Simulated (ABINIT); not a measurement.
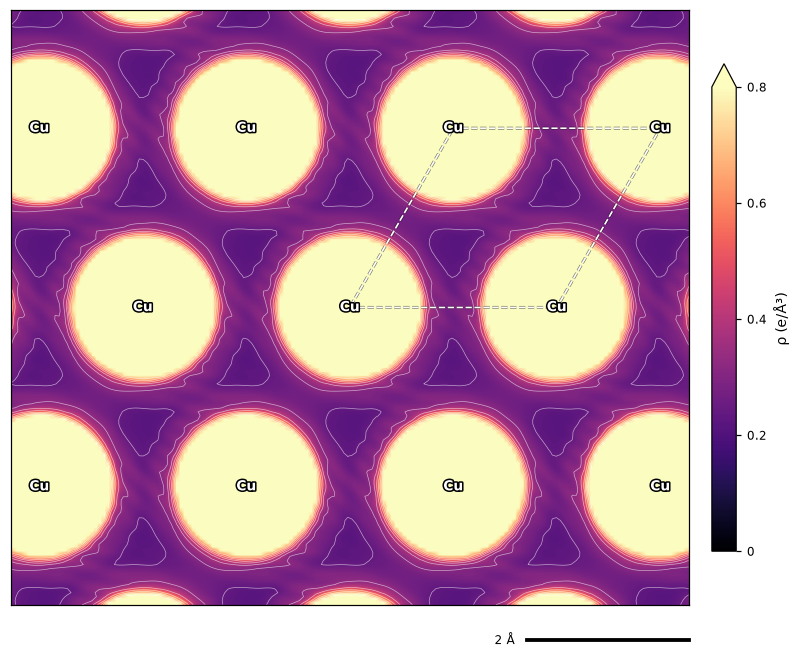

Figure 1: Cu. Valence pseudo-density on the (001) plane of the conventional cell.

Space group P-1; not relaxed (largest force 0.8 eV/Å); computed pressure about 3 GPa in this cell.

Theory: Kohn-Sham DFT of a periodic cell, PBE, JTH PAW PBE v2.0 in ABINIT 10.8.3.

The density is the valence pseudo-density of a PAW calculation; it isn't the true density close to the nuclei.

```yaml
crystal:
  lattice:
    - [1.80750, 0.00000, 1.80750]
    - [1.80750, -1.80750, 0.00000]
    - [3.61500, 1.80750, -1.80750]
  atoms:
    - { symbol: Cu, position: [0.25480, 0.25905, 0.26236] }
    - { symbol: Cu, position: [0.74520, 0.74095, 0.73764] }
```

Q: Interpret the plot.

A: The section cuts through Cu sites. Cu–Cu (2.56 Å): ρ at the midpoint is about 0.27 e/Å³. Between the atoms the lowest density in this plane is 0.22 e/Å³.

Cost: the PBE single point behind this (2 atoms in its input) took 8 min of wall time on one thread of Arm Neoverse V1. Command: `abinit run.abi > log 2>&1`. The host was shared with other jobs.
